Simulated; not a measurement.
# Single-point calculation, with input and output: Ca2AsI

System: Ca2AsI (Cm, 4 atoms in the cell).
Method: DFT r2SCAN, scalar-relativistic, plane waves, PAW, no spin polarisation.

The structure derives from an entry of the Crystallography Open Database. It belongs to a series of runs on one base structure; here: atom 3 (As) moved by (-0.300, -0.600) A along y and z. Figures and captions count atoms from 1; the log counts them from 0 in places.

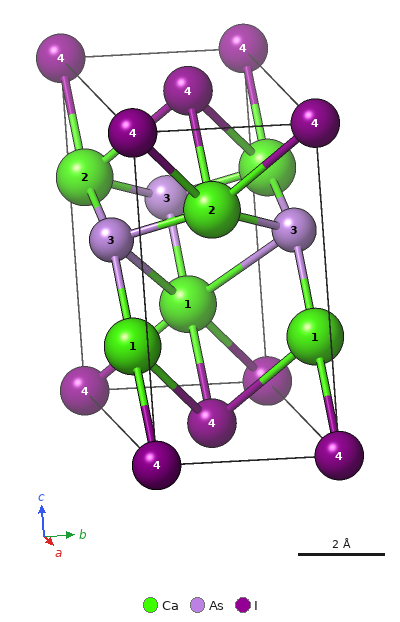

**Figure 1.** The structure as given in the input (ball-and-stick view of the cell 2 times as large as that of the calculation, set on its symmetry axes, seen slightly off an axis; atoms are numbered from 1 in the order of the input). An atom can appear more than once, as a periodic image.

### Key numbers

```json
{"quantity": "outcome", "value": "converged"}
{"quantity": "space group (tolerance 0.01 Å)", "value": "Cm (8)"}
{"quantity": "electrons treated", "value": "52"}
{"quantity": "free energy", "value": "−16041.3316 eV"}
{"quantity": "Fermi energy", "value": "7.740 eV"}
{"quantity": "gap on the k-point mesh", "value": "1.92 eV"}
{"quantity": "pressure", "value": "2.51 GPa"}
{"quantity": "largest force (length of the vector)", "value": "3.615 eV/Å"}
{"quantity": "hardware", "value": "1 thread of Arm Neoverse V2, 24 GiB of memory available, shared host"}
{"quantity": "wall time", "value": "68 s"}
{"quantity": "peak memory", "value": "0.84 GiB"}
```

### The input
```yaml
crystal:
  lattice:
    - [2.1984991988, 1.2693041043, 7.43]
    - [-2.1984991988, 1.2693041043, 7.43]
    - [0.0, -2.5386082085, 7.43]
  atoms:
    - { symbol: Ca, position: [0.2313, 0.2313, 0.2313] }
    - { symbol: Ca, position: [0.7687, 0.7687, 0.7687] }
    - { symbol: As, position: [0.4336904362, 0.4336904362, 0.5518654264] }
    - { symbol: I, position: [0.0, 0.0, 0.0] }
basis:
  ecutwfc: 500
kpoints:
  mp_grid: { grid: [6, 6, 6] }
hamiltonian:
  xc: r2scan
scf:
  occupations: { method: gaussian, width: 0.05 }
output:
  forces: true
  stress: true
  eigenvalues: true
  write_density: true
  write_potential: true
  elf: true
  volumetric_format: npy
```

Launched with:
```bash
dft run input.yaml --threads 1 --pin off --max-ram 2560MiB --backend cpu --events-out ev --progress --plain --runs-dir out
```

### Log
```
basis.fft_grid_basis auto: the FFT boxes are laid along the combinations [[1, -1, 0], [0, 1, 0], [0, -1, 1]] of the cell's own vectors, 4.397, 7.852 and 4.397 Å long. The dense box has 36×60×36 points. Along the cell's own vectors, as sized, it would have 60×60×60, 2.78 times as many. Of the 2 symmetry operations that the crystal satisfies within crystal.symmetry.tolerance (time reversal apart; of a slab, those that keep its plane) the dense box along the cell's own vectors carries 2, and the one as laid loses 1 of those. basis.fft_grid_basis: typed keeps the cell's own vectors: state it where this run's energies or levels are differenced outside the engine with another run's, or held beside a run that keeps those vectors. Those combinations have planes normal to reciprocal vector 3, as the cell's own vectors have. Each planar average written beside output.write_density, output.write_potential has a row for each plane of the box: 36. The volumetric files lie along those combinations, not along the cell's own vectors: a cube or XSF file states them, and fields.json those of NumPy files.
Engine: dft, aarch64-unknown-linux-gnu
Pseudopotentials: kind: paw
Pseudopotential: Ca, paw, valence charge 10, recommended cutoff 500 eV (meta_gga), Ca.paw
Pseudopotential: As, paw, valence charge 15, recommended cutoff 500 eV (meta_gga), As.paw
Pseudopotential: I, paw, valence charge 17, recommended cutoff 500 eV (meta_gga), I.paw
Functional definition: r2SCAN
  parameter k0 = 0.174
  parameter k1 = 0.065
  parameter a1 = 4.9479
  exchange = r2scan_x(k0 = k0, k1 = k1, a1 = a1)
  correlation = r2scan_c
Crystal: 4 atoms, lattice volume = 124.403 Å³
Basis set: ecut = 500 eV, 3111 PW (Γ), FFT grids on a1−a2, a2, −a2+a3, exchange–correlation on 144×240×144 points (64 copies of the dense FFT grid, shifted against one another)
Bands: 32, of which v1, the nominal top of the filled ones, is band 26 counted from 1 (25 counted from 0)
Symmetry: 2 space group operations
Space group: Cm (ITA 8), of the structure as read, at distance tolerance 5.0e-5 Å
k-points: 68 of 216 (time reversal used)
Non-local potential: Ca, projectors of the file, l = 0: 3, l = 1: 2, l = 2: 2
Non-local potential: As, projectors of the file, l = 0: 2, l = 1: 2, l = 2: 3, l = 3: 1
Non-local potential: I, projectors of the file, l = 0: 2, l = 1: 2, l = 2: 2, l = 3: 2
PAW form: soft (Blöchl's): semilocal exchange-correlation on the pseudo side does not see the compensation charge
PAW frozen core: Ca, regenerated for the run's functional (the file was generated under x = pbe(κ = 0.804, μ = 0.2195149727645171), c = pbe(β = 0.06672455060314922))
PAW frozen core: As, regenerated for the run's functional (the file was generated under x = pbe(κ = 0.804, μ = 0.2195149727645171), c = pbe(β = 0.06672455060314922))
PAW frozen core: I, regenerated for the run's functional (the file was generated under x = pbe(κ = 0.804, μ = 0.2195149727645171), c = pbe(β = 0.06672455060314922))
PAW one-centre angular grid: Ca, 302 points (default); XC on 160 Gauss nodes
PAW one-centre angular grid: As, 590 points (default); XC on 160 Gauss nodes
PAW one-centre angular grid: I, 590 points (default); XC on 160 Gauss nodes
Initial density: superposition of atomic densities (neutral atoms: chi_scale 0, normalization atom), corrected by the library's trained network
Initial wavefunctions: pseudopotential atomic-orbital guess
Functional: x = r2scan, c = r2scan; τ floored in thin density (d = 2e-4 eV/Å³)
SCF iter   1: F=—  HF=-16041.258780 eV  |F-HF|=—  |Δ(HF+E_count)|=         —  Δρ=5.52e-3  dr2=7.95e-2  dr2_τ=1.53e-2  ethr=1.77e-3  ⟨swp⟩=9.8  Hψ=13000  notcnv=0
preconditioner: auto → Resta (q_TF=auto, 2.359 Å⁻¹)  ε∞=4.1  [insulator: Δε(μ)=2.072 eV  Ē_g=7.063 eV  σ=0.050 eV  W_gap=1.00  n_scr=28 (ndim 8)  ℏωp=12.5 eV  f_vac=0.011  D(μ)=0.00/eV (n_scr^D=0)  ε∞_Penn≈4.1]
SCF iter   2: F=—  HF=-16041.333019 eV  |F-HF|=—  |Δ(HF+E_count)|=   7.42e-2  Δρ=2.39e-3  dr2=1.15e-2  dr2_τ=3.35e-4  ethr=1.53e-4  ⟨swp⟩=3.0  Hψ=4608  notcnv=0  defer=107
SCF iter   3: F=—  HF=-16041.331527 eV  |F-HF|=—  |Δ(HF+E_count)|=   1.49e-3  Δρ=8.77e-4  dr2=1.29e-3  dr2_τ=5.16e-5  ethr=2.21e-5  ⟨swp⟩=3.0  Hψ=4078  notcnv=0  defer=107
SCF iter   4: F=—  HF=-16041.331617 eV  |F-HF|=—  |Δ(HF+E_count)|=   8.98e-5  Δρ=3.53e-4  dr2=1.48e-4  dr2_τ=8.41e-6  ethr=2.47e-6  ⟨swp⟩=3.0  Hψ=3410  notcnv=0  defer=107
SCF iter   5: F=—  HF=-16041.331673 eV  |F-HF|=—  |Δ(HF+E_count)|=   5.58e-5  Δρ=6.89e-5  dr2=7.12e-6  dr2_τ=4.00e-7  ethr=2.85e-7  ⟨swp⟩=2.8  Hψ=3344  notcnv=0  defer=107
SCF iter   6: F=—  HF=-16041.331626 eV  |F-HF|=—  |Δ(HF+E_count)|=   4.62e-5  Δρ=1.82e-5  dr2=4.77e-7  dr2_τ=1.34e-8  ethr=1.37e-8  ⟨swp⟩=2.0  Hψ=3906  notcnv=0  defer=107
SCF iter   7: F=-16041.331627 eV  HF=-16041.331627 eV  |F-HF|=3.44e-8  |Δ(HF+E_count)|=   7.29e-8  Δρ=5.48e-6  dr2=5.60e-8  dr2_τ=8.61e-10  ethr=1.92e-10  ⟨swp⟩=17.3  Hψ=19634  notcnv=0
SCF 1 converged in 7 iterations: F = -16041.331627 eV  dr2 = 5.60e-8
  Residual-converged pass: ⟨swp⟩=1.1  Hψ=2452  notcnv=0  max |occ|·‖R‖ = 7.1e-9 eV (tolerance 1.0e-8 eV)  dr2=5.60e-8  dr2_τ=8.61e-10  dr2_onsite=2.09e-9  max |Δocc| = 1.3e-170
  greatest PAW one-centre occupation: 0.999 electrons in one spin orbital (limit 2), on the As atom at site 2 (counted from 0), in its partial waves of l = 2
SCF converged after 7 iterations
Free energy (F): -16041.331627 eV
Harris-Foulkes:  -16041.331627 eV  (|F-HF|=3.44e-8)
Internal energy: -16041.331627 eV  (E = F + TS)
E sigma→0 (E₀):  -16041.331627 eV
Fermi energy:    7.740445 eV
--- Per-component energies (eV) ---
  E_band       = -956.131882
  E_kinetic    = 851.027141
  E_local      = -5611.836112  (includes V_loc(G=0)·N_el)
  E_nonlocal   = -634.191620
  E_hartree    = 2673.884812
  E_xc         = -470.610967
  E_vxc        = -614.268364  (∫ρ·V_xc dr)
  E_paw        = -8414.259663  (= ΣΔE_a)
  E_vpaw       = -330.499361  (= ΣTr[D̂ρ^β])
  E_aug_tail   = -0.000040  (compensation charges beyond the density's cutoff)
  E_vtau       = 35.859438  (kinetic-family band-sum trace: ∫τ·v_τ [+ j·A + Jᵃ·Aᵃ] dr)
  E_ewald      = -4433.519492
  E_core_change = -1.825685  (= ΣΔE_core)
  E_smearing   = -0.000000  (= −TS)
  E_closure    = 0.000000  (closes the sum)
  Σ components = -16041.331627   (vs F -16041.331627, Δ=0.00e0)
--- Forces (eV/Å), atoms counted from 1 ---
  atom   1  Ca     0.00000000    -0.17073996    -0.78032241
  atom   2  Ca     0.00000000    -1.53427127    -1.54093704
  atom   3  As     0.00000000     1.81649361     3.12509970
  atom   4  I      0.00000000    -0.11154240    -0.80386237
  max |Σ_I F_I| component: 6.00e-5 eV/Å
--- Stress (GPa, compression-positive) ---
        7.882231       0.000000       0.000000
        0.000000       0.452839       1.379373
        0.000000       1.379373      -0.790903
  P = ⅓ Tr σ = 2.5147 GPa (25.147 kbar)
--- Band table (eV; the first three rows and the last of 68) ---
  k-point 0: bands = ["-39.7107", "-39.7107", "-39.7106", "-39.6955", "-39.6953", "-36.2041", "-34.4088", "-26.9682", "-26.9630", "-26.9514", "-26.9368", "-26.9290", "-16.3188", "-16.2949", "-16.2679", "-14.6940", "-14.6117", "-14.5621", "-7.0400", "-2.4852", "2.4620", "4.1619", "4.1713", "6.2248", "6.7387", "6.7813", "9.2962", "9.9061", "10.0216", "10.1524", "10.6540", "10.6989"]
  k-point 1: bands = ["-39.7108", "-39.7107", "-39.7105", "-39.6955", "-39.6952", "-36.2037", "-34.4082", "-26.9681", "-26.9631", "-26.9514", "-26.9364", "-26.9289", "-16.3207", "-16.2963", "-16.2729", "-14.6916", "-14.6152", "-14.5780", "-6.9697", "-2.3956", "2.6119", "3.5994", "4.0570", "5.8569", "6.3957", "6.7238", "9.5156", "9.9217", "10.3840", "10.4386", "10.7499", "10.9681"]
  k-point 2: bands = ["-39.7108", "-39.7107", "-39.7104", "-39.6955", "-39.6950", "-36.2028", "-34.4070", "-26.9681", "-26.9632", "-26.9513", "-26.9356", "-26.9286", "-16.3246", "-16.3057", "-16.2762", "-14.6872", "-14.6222", "-14.6091", "-6.8238", "-2.2001", "2.6645", "2.9132", "3.8412", "5.2268", "6.0883", "6.6506", "9.2276", "10.2393", "10.6125", "10.8843", "11.1223", "11.3912"]
  k-point 67: bands = ["-39.7107", "-39.7107", "-39.7106", "-39.6955", "-39.6953", "-36.2041", "-34.4088", "-26.9682", "-26.9630", "-26.9514", "-26.9368", "-26.9290", "-16.3188", "-16.2947", "-16.2679", "-14.6947", "-14.6117", "-14.5621", "-7.0306", "-2.5464", "2.9260", "4.1859", "4.2000", "5.2356", "6.6025", "6.6566", "9.5756", "10.2124", "10.2926", "10.3256", "10.9521", "10.9549"]
```

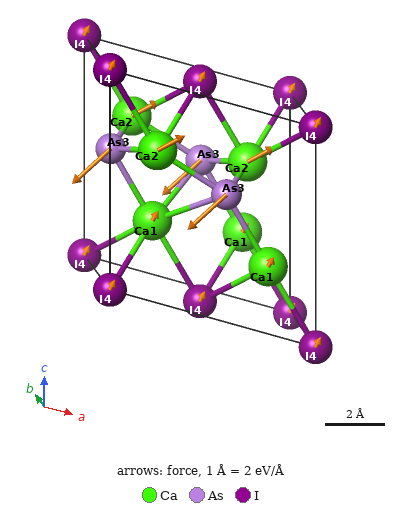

**Figure 2.** Forces on the atoms as orange arrows (ball-and-stick view of the cell 2 times as large as that of the calculation, set on its symmetry axes, seen slightly off an axis; atoms are numbered from 1 in the order of the input). The largest act on As3 (3.61 eV/Å); Ca2 (2.17 eV/Å). The geometry is not a stationary point of this energy.

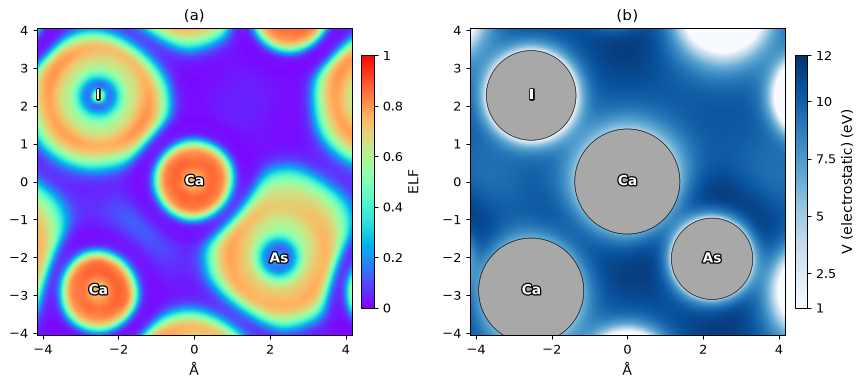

**Figure 3.** (a) electron localisation function; (b) electrostatic potential (local pseudopotential plus Hartree) felt by an electron on the (010) plane of the conventional cell. Grey discs, where drawn, cover atomic cores. The section cuts through Ca, As and I sites. The strong features right at Ca lie inside the PAW spheres (semicore, d or f shells) and say nothing about bonding. Outside the cores the potential energy rises away from the atoms and is highest about 1.9 Å from the nearest atoms; outside the discs it spans about 10 eV, and its zero is arbitrary. The fields are those of the smooth PAW valence density.

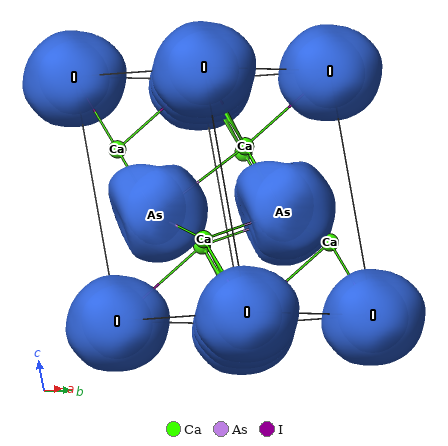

**Figure 4.** Isosurface of the electron localisation function at 0.7 (blue), seen at an oblique angle. Core shells and regions of very low density are left out. Sticks mark near contacts. The outline is the cell set on symmetry axes. Along the contacts the grid gives the following. Ca–As (2.55 Å): the ELF is about 0.35 at the midpoint. Ca–I (3.41 Å): the ELF peaks at about 0.80 in the valence shell of I, 1.4 Å from its nucleus, and drops to about 0.05 between the two atoms, which marks ionic bonding with no shared pair.
